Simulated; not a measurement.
# Charge states of Cd_Ga in GaN

Cd on a Ga site (Cd_Ga) in GaN (P6₃mc), in a supercell of 72 atoms. The energies are r²SCAN results of an electronic-structure code. Formation energies are given with chemical potentials of the pure elements. For Ga that is the Ga-rich limit. Other conditions shift all charge states alike, by an amount that depends on the compounds of Cd too. The solid line is the lowest formation energy, dotted lines continue each charge state, and the slope is the charge.

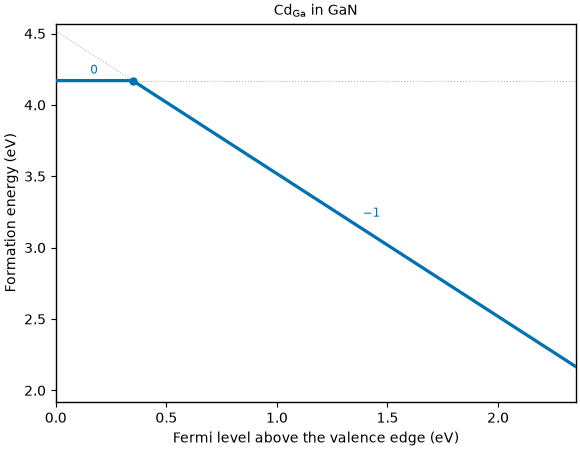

From the valence edge to the conduction edge the lowest charge state goes 0 → −1. The transition level is ε(0/−1) = 0.35 eV, counted from the valence edge.

| charge state | formation energy at the valence edge (eV) | at the conduction edge (eV) |
| --- | --- | --- |
| 0 | 4.17 | 4.17 |
| −1 | 4.52 | 2.17 |

Charge states from +1 to −1 were run. In charge state +1 carriers would sit in a band of the host, so it is left out. The corrections for finite cell size reach 0.03 eV. The gap is 2.35 eV in r²SCAN, as a rule still less than the measured one. The chemical potential of Cd is that of the pure element; where a compound with the host's elements holds it more firmly, the true limit is lower, which raises all these energies alike and leaves the levels alone.

Unless a measurement is named, the values are calculated.

Wall times in the study that this comes from, which may hold more runs than are used here, all on 4 threads of Arm Neoverse V2, shared host:

| run | level | formula | atoms | charge | k-mesh | cutoff | runs | wall time |
| --- | --- | --- | --- | --- | --- | --- | --- | --- |
| relaxation of atoms | r2SCAN | CdGa35N36 | 72 | -1 | 1×1×1 | 500 eV | 1 | 2.5 min |
| relaxation of atoms | r2SCAN, spin-polarised | CdGa35N36 | 72 | 0 | 1×1×1 | 500 eV | 1 | 8 min |
| relaxation of atoms | r2SCAN | CdGa35N36 | 72 | +1 | 1×1×1 | 500 eV | 1 | 3.9 min |
| relaxation of atoms | r2SCAN, spin-polarised | CdGa35N36 | 72 | +1 | 1×1×1 | 500 eV | 1 | 8 min |
| relaxation of atoms and bands | r2SCAN | GaN | 4 | 0 | 3×3×2 | 500 eV | 1 | 6.2 s |
| SCF, from a saved state | r2SCAN | CdGa35N36 | 72 | -1 | 2×2×2 | 500 eV | 1 | 2.8 min |
| SCF, from a saved state | r2SCAN, spin-polarised | CdGa35N36 | 72 | 0 | 2×2×2 | 500 eV | 3 | 7.6 to 8.7 min each |
| SCF and fields at the nuclei, from a saved state | r2SCAN, spin-polarised | CdGa35N36 | 72 | 0 | 2×2×2 | 500 eV | 1 | 8.9 min |
| SCF, from a saved state | r2SCAN | CdGa35N36 | 72 | +1 | 2×2×2 | 500 eV | 1 | 4.8 min |
| SCF and fields at the nuclei, from a saved state | r2SCAN, spin-polarised | CdGa35N36 | 72 | +1 | 2×2×2 | 500 eV | 1 | 7.5 min |
| SCF and bands | r2SCAN | GaN | 4 | 0 | 6×6×4 | 500 eV | 1 | 5 s |
| place-levels (post-processing) | r2SCAN | CdGa35N36 | 72 | 0 | – | – | 1 | 0.42 s |

Each time is that of one step. Some steps read the files of earlier runs, which need not all be listed here.
